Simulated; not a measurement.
**Run report: BC$_{32}$, geometry relaxation (part 1 of 4)**

- system: BC$_{32}$ (defect cell, 33 atoms in the cell)
- method: DFT PBE+D3(BJ), scalar-relativistic, plane waves, PAW, spin-polarised

The structure derives from a Materials Project entry. It belongs to a series of runs on one base structure; here: B interstitial, charge +0, atoms relaxed. Figures and captions count atoms from 1; the log counts them from 0 in places.

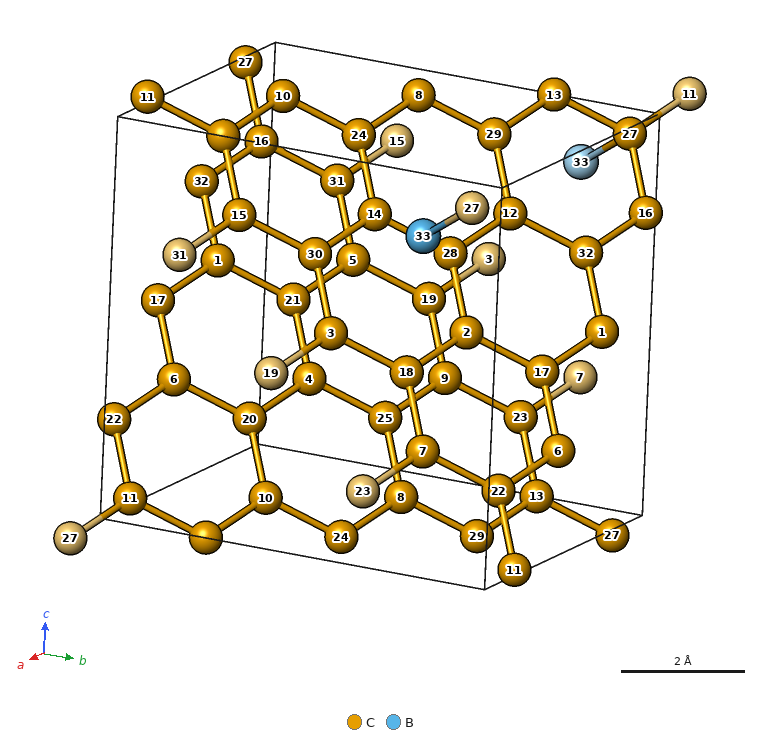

**Figure 1.** The input geometry (ball-and-stick view of the cell of the calculation, seen slightly off an axis; neighbours outside the cell are drawn fainter; atoms are numbered from 1 in the order of the input). An atom can appear more than once, as a periodic image.

## The input
```yaml
crystal:
  lattice:
    - [5.6709571555, 0.0, -3.4026574436]
    - [-2.867743478, -4.9298468454, -3.3594911955]
    - [-2.867743478, 4.9298468454, -3.3594911955]
  atoms:
    - { symbol: C, position: [0.4166287368, 0.0416286019, 0.5416286019] }
    - { symbol: C, position: [0.6666287368, 0.7916286019, 0.5416286019] }
    - { symbol: C, position: [0.9166287368, 0.5416286019, 0.5416286019] }
    - { symbol: C, position: [0.4166287368, 0.2916286019, 0.2916286019] }
    - { symbol: C, position: [0.1666287368, 0.2916286019, 0.5416286019] }
    - { symbol: C, position: [0.6666287368, 0.0416286019, 0.2916286019] }
    - { symbol: C, position: [0.9166287368, 0.7916286019, 0.2916286019] }
    - { symbol: C, position: [0.4166287368, 0.5416286019, 0.0416286019] }
    - { symbol: C, position: [0.1666287368, 0.5416286019, 0.2916286019] }
    - { symbol: C, position: [0.6666287368, 0.2916286019, 0.0416286019] }
    - { symbol: C, position: [0.9166287368, 0.0416286019, 0.0416286019] }
    - { symbol: C, position: [0.4166287368, 0.7916286019, 0.7916286019] }
    - { symbol: C, position: [0.1666287368, 0.7916286019, 0.0416286019] }
    - { symbol: C, position: [0.6666287368, 0.5416286019, 0.7916286019] }
    - { symbol: C, position: [0.9166287368, 0.2916286019, 0.7916286019] }
    - { symbol: C, position: [0.1666287368, 0.0416286019, 0.7916286019] }
    - { symbol: C, position: [0.5833712632, 0.9583713981, 0.4583713981] }
    - { symbol: C, position: [0.8333712632, 0.7083713981, 0.4583713981] }
    - { symbol: C, position: [0.0833712632, 0.4583713981, 0.4583713981] }
    - { symbol: C, position: [0.5833712632, 0.2083713981, 0.2083713981] }
    - { symbol: C, position: [0.3333712632, 0.2083713981, 0.4583713981] }
    - { symbol: C, position: [0.8333712632, 0.9583713981, 0.2083713981] }
    - { symbol: C, position: [0.0833712632, 0.7083713981, 0.2083713981] }
    - { symbol: C, position: [0.5833712632, 0.4583713981, 0.9583713981] }
    - { symbol: C, position: [0.3333712632, 0.4583713981, 0.2083713981] }
    - { symbol: C, position: [0.8333712632, 0.2083713981, 0.9583713981] }
    - { symbol: C, position: [0.0833712632, 0.9583713981, 0.9583713981] }
    - { symbol: C, position: [0.5833712632, 0.7083713981, 0.7083713981] }
    - { symbol: C, position: [0.3333712632, 0.7083713981, 0.9583713981] }
    - { symbol: C, position: [0.8333712632, 0.4583713981, 0.7083713981] }
    - { symbol: C, position: [0.0833712632, 0.2083713981, 0.7083713981] }
    - { symbol: C, position: [0.3333712632, 0.9583713981, 0.7083713981] }
    - { symbol: B, position: [0.8888690564, 0.7579257234, 0.8165593575], spin: 1.0 }
basis:
  ecutwfc: 420
  xc_grid: 2
kpoints:
  mp_grid: { grid: [2, 2, 2], shift: [0.5, 0.5, 0.5] }
hamiltonian:
  xc: pbe
  dispersion: d3bj
scf:
  occupations: { method: gaussian, width: 0.02 }
output:
  forces: true
  stress: false
  eigenvalues: true
  populations: true
  write_density: true
  write_potential: true
  elf: true
  volumetric_format: npy
magnetization:
  spin_polarized: true
relax:
  adjacent_minimum: "off"
  f_tol: 0.02
  max_steps: 60
```

Launch command:
```bash
dft run input.yaml --threads 4 --pin off --max-ram 10240MiB --backend cpu --events-out ev --progress --plain --runs-dir out
```

## The program's output
```
Engine: dft, x86_64-unknown-linux-gnu
Pseudopotentials: kind: paw
Pseudopotential: C, paw, valence charge 4, recommended cutoff 420 eV (normal), C.paw
Pseudopotential: B, paw, valence charge 3, recommended cutoff 420 eV (normal), B.paw
Functional definition: PBE
  parameter kappa = 0.804
  parameter beta = 0.06672455060314922
  exchange = pbe_x(kappa = kappa, mu = beta*pi^2/3)
  correlation = pbe_c(beta = beta)
Crystal: 33 atoms, lattice volume = 284.053 Å³
Basis set: ecut = 420 eV, 5517 PW (Γ), exchange–correlation on 90×90×90 points (8 copies of the dense FFT grid, shifted against one another)
Bands: 99, of which v1, the nominal top of the filled ones, is band 66 counted from 1 (65 counted from 0)
Symmetry: 1 space group operations
Space group: P1 (ITA 1), of the structure as read, at distance tolerance 6.6e-5 Å
Magnetic group: BNS 1.1 (UNI 1), of the structure as read, at distance tolerance 6.6e-5 Å
k-points: 4 of 8 (time reversal used)
Non-local potential: C, projectors of the file, l = 0: 2, l = 1: 2, l = 2: 1
Non-local potential: B, projectors of the file, l = 0: 2, l = 1: 2, l = 2: 1
PAW form: soft (Blöchl's): semilocal exchange-correlation on the pseudo side does not see the compensation charge
PAW one-centre angular grid: C, 110 points (default); XC on 64 Gauss nodes
PAW one-centre angular grid: B, 110 points (default); XC on 64 Gauss nodes
Initial density: superposition of atomic densities (chi_scale 0.1, normalization cell, long waves kept (reshape's long-wave potential 0.10 eV rms))
Starting moments: Σ|m| = 1 μB on 1 of 33 sites
Initial wavefunctions: pseudopotential atomic-orbital guess
Functional: x = pbe(κ = 0.804, μ = 0.2195149727645171), c = pbe(β = 0.06672455060314922)
SCF iter   1: F=—  HF=-8199.537185 eV  |F-HF|=—  |Δ(HF+E_count)|=         —  Δρ=6.56e-2 (↑6.56e-2 ↓6.42e-2)  dr2=4.38e1  dr2_m=7.63e-2  M=0.526 μB ∫|m|=0.662 μB  β_m=0.30  ethr=3.10e-3  ⟨swp⟩=6.6  Hψ=3668  notcnv=0  defer=142
preconditioner: auto → Kerker (q_TF=auto, 2.398 Å⁻¹)  [metal: Δε(μ)=0.015 eV  Ē_g=16.013 eV  σ=0.020 eV  W_gap=0.39  n_scr=74 (ndim 8)  ℏωp=25.2 eV  f_vac=0.000  D(μ)=18.02/eV (n_scr^D=194)]
spin=Collinear: Kerker preconditioning applied to the charge; magnetization (m = ρ↑ − ρ↓) channel mixes plain (no charge-response kernel on spin).
SCF iter   2: F=—  HF=-8193.091556 eV  |F-HF|=—  |Δ(HF+E_count)|=    6.45e0  Δρ=4.84e-2 (↑4.84e-2 ↓4.75e-2)  dr2=2.48e1  dr2_m=3.29e-2  M=0.991 μB ∫|m|=1.027 μB  β_m=0.30  ethr=3.10e-3  ⟨swp⟩=3.0  Hψ=1494  notcnv=0  defer=210
preconditioner: auto → Resta (q_TF=auto, 2.398 Å⁻¹)  ε∞=3.5  [insulator: Δε(μ)=0.062 eV  Ē_g=15.878 eV  σ=0.020 eV  W_gap=0.97  n_scr=74 (ndim 8)  ℏωp=25.2 eV  f_vac=0.000  D(μ)=1.64/eV (n_scr^D=6)  ε∞_Penn≈3.5]
spin=Collinear: Resta preconditioning applied to the charge; magnetization (m = ρ↑ − ρ↓) channel mixes plain (no charge-response kernel on spin).
SCF iter   3: F=—  HF=-8183.255871 eV  |F-HF|=—  |Δ(HF+E_count)|=    9.84e0  Δρ=9.56e-3 (↑8.57e-3 ↓9.56e-3)  dr2=1.33e0  dr2_m=1.53e-2  M=0.998 μB ∫|m|=1.038 μB  β_m=0.30  ethr=3.10e-3  ⟨swp⟩=3.2  Hψ=1221  notcnv=0  defer=210
SCF iter   4: F=—  HF=-8183.137864 eV  |F-HF|=—  |Δ(HF+E_count)|=   1.18e-1  Δρ=6.71e-3 (↑6.43e-3 ↓6.71e-3)  dr2=3.78e-1  dr2_m=1.07e-2  M=0.997 μB ∫|m|=1.042 μB  β_m=0.30  ethr=1.02e-3  ⟨swp⟩=2.4  Hψ=1245  notcnv=0  defer=210
SCF iter   5: F=—  HF=-8183.336115 eV  |F-HF|=—  |Δ(HF+E_count)|=   1.98e-1  Δρ=3.42e-3 (↑3.42e-3 ↓2.84e-3)  dr2=8.00e-2  dr2_m=7.46e-3  M=0.997 μB ∫|m|=1.041 μB  β_m=0.30  ethr=2.88e-4  ⟨swp⟩=2.6  Hψ=1024  notcnv=0  defer=210
SCF iter   6: F=—  HF=-8183.379567 eV  |F-HF|=—  |Δ(HF+E_count)|=   4.35e-2  Δρ=1.76e-3 (↑1.76e-3 ↓1.40e-3)  dr2=6.71e-3  dr2_m=4.74e-3  M=0.996 μB ∫|m|=1.044 μB  β_m=0.30  ethr=6.10e-5  ⟨swp⟩=2.4  Hψ=979  notcnv=0  defer=210
SCF iter   7: F=—  HF=-8183.390242 eV  |F-HF|=—  |Δ(HF+E_count)|=   1.07e-2  Δρ=1.26e-3 (↑1.26e-3 ↓1.11e-3)  dr2=1.11e-3  dr2_m=3.14e-3  M=0.996 μB ∫|m|=1.046 μB  β_m=0.30  ethr=5.12e-6  ⟨swp⟩=2.0  Hψ=1164  notcnv=0  defer=210
SCF iter   8: F=—  HF=-8183.396515 eV  |F-HF|=—  |Δ(HF+E_count)|=   6.27e-3  Δρ=9.52e-4 (↑9.52e-4 ↓9.09e-4)  dr2=2.95e-4  dr2_m=2.11e-3  M=0.996 μB ∫|m|=1.047 μB  β_m=0.30  ethr=8.46e-7  ⟨swp⟩=2.0  Hψ=1108  notcnv=0  defer=210
SCF iter   9: F=—  HF=-8183.398829 eV  |F-HF|=—  |Δ(HF+E_count)|=   2.31e-3  Δρ=7.51e-4 (↑7.31e-4 ↓7.51e-4)  dr2=1.26e-5  dr2_m=1.43e-3  M=0.996 μB ∫|m|=1.047 μB  β_m=0.30  ethr=2.25e-7  ⟨swp⟩=2.1  Hψ=1109  notcnv=0  defer=210
Mixer restart at iter 9: flushing history
spin-set hold released at iteration 9 (site moments contracting): the magnetisation degrees of freedom join the quasi-Newton model from the next iteration; the mixer history was flushed
SCF iter  10: F=—  HF=-8183.399928 eV  |F-HF|=—  |Δ(HF+E_count)|=   1.10e-3  Δρ=6.25e-4 (↑6.06e-4 ↓6.25e-4)  dr2=9.12e-6  dr2_m=9.84e-4  M=0.995 μB ∫|m|=1.048 μB  β_m=0.46  ethr=9.58e-9  ⟨swp⟩=3.0  Hψ=1408  notcnv=0  defer=210
SCF iter  11: F=—  HF=-8183.402191 eV  |F-HF|=—  |Δ(HF+E_count)|=   2.26e-3  Δρ=2.35e-4 (↑2.35e-4 ↓2.35e-4)  dr2=3.42e-6  dr2_m=1.43e-4  M=0.993 μB ∫|m|=1.046 μB  β_m=0.82  ethr=6.96e-9  ⟨swp⟩=31.0  Hψ=10956  notcnv=0
SCF iter  12: F=—  HF=-8183.402681 eV  |F-HF|=—  |Δ(HF+E_count)|=   4.90e-4  Δρ=8.76e-5 (↑8.73e-5 ↓8.76e-5)  dr2=1.16e-5  dr2_m=1.85e-5  M=0.991 μB ∫|m|=1.043 μB  β_m=0.91  ethr=2.61e-9  ⟨swp⟩=15.2  Hψ=7811  notcnv=0
SCF iter  13: F=—  HF=-8183.402768 eV  |F-HF|=—  |Δ(HF+E_count)|=   8.68e-5  Δρ=4.58e-5 (↑4.35e-5 ↓4.58e-5)  dr2=5.64e-6  dr2_m=4.64e-6  M=0.990 μB ∫|m|=1.040 μB  β_m=0.96  ethr=2.61e-9  ⟨swp⟩=11.5  Hψ=6533  notcnv=0
SCF iter  14: F=—  HF=-8183.402791 eV  |F-HF|=—  |Δ(HF+E_count)|=   2.34e-5  Δρ=2.45e-5 (↑2.45e-5 ↓2.22e-5)  dr2=2.25e-6  dr2_m=1.25e-6  M=0.990 μB ∫|m|=1.040 μB  β_m=0.98  ethr=2.61e-9  ⟨swp⟩=13.2  Hψ=6284  notcnv=0
SCF iter  15: F=—  HF=-8183.402797 eV  |F-HF|=—  |Δ(HF+E_count)|=   5.87e-6  Δρ=1.70e-5 (↑1.70e-5 ↓1.29e-5)  dr2=3.16e-6  dr2_m=3.17e-7  M=0.990 μB ∫|m|=1.040 μB  β_m=0.86  ethr=1.71e-9  ⟨swp⟩=12.1  Hψ=6034  notcnv=0
SCF iter  16: F=—  HF=-8183.402798 eV  |F-HF|=—  |Δ(HF+E_count)|=   1.03e-6  Δρ=4.03e-6 (↑3.10e-6 ↓4.03e-6)  dr2=5.67e-8  dr2_m=2.58e-8  M=0.990 μB ∫|m|=1.040 μB  β_m=0.89  ethr=1.71e-9  ⟨swp⟩=11.1  Hψ=5552  notcnv=0
SCF iter  17: F=-8183.402798 eV  HF=-8183.402798 eV  |F-HF|=5.18e-9  |Δ(HF+E_count)|=   6.08e-8  Δρ=1.78e-6 (↑1.78e-6 ↓1.44e-6)  dr2=1.44e-8  dr2_m=4.93e-9  M=0.991 μB ∫|m|=1.040 μB  ethr=4.33e-11  ⟨swp⟩=8.0  Hψ=4206  notcnv=0
SCF 1 converged in 17 iterations: F = -8183.402798 eV  dr2 = 1.44e-8
  greatest PAW one-centre occupation: 0.679 electrons in one spin orbital (limit 2), on the C atom at site 26 (counted from 0), in its partial waves of l = 0
relax step   1: F+E_penalty+E_count = -8183.40279799 eV  Δ(F+E_penalty+E_count) = +0.000e0 eV  max|allowed force component| = 2.228e0 eV/Å  Δτ_max = 0.0000 Å  (17 SCF iters, dr2 threshold 1.00e-5 eV, accepted)
Initial density: handed on by an earlier stage of this run
Starting moments: Σ|m| = 1 μB on 1 of 33 sites; this step starts from the density that it was given
Initial wavefunctions: those handed on with the density
iter 1 solved again at ethr=3.58e-4 eV; its pass at ethr=3.10e-3 eV (dr2=4.68e-1 eV) is discarded
```

Cost: a run of the PBE+D3(BJ) relaxation behind this (33 atoms in its input) took 1.9 min of wall time on 4 threads of Intel Xeon Platinum 8581C (Emerald Rapids), with a peak memory of 0.96 GiB. The host was shared, and the program was a development build.
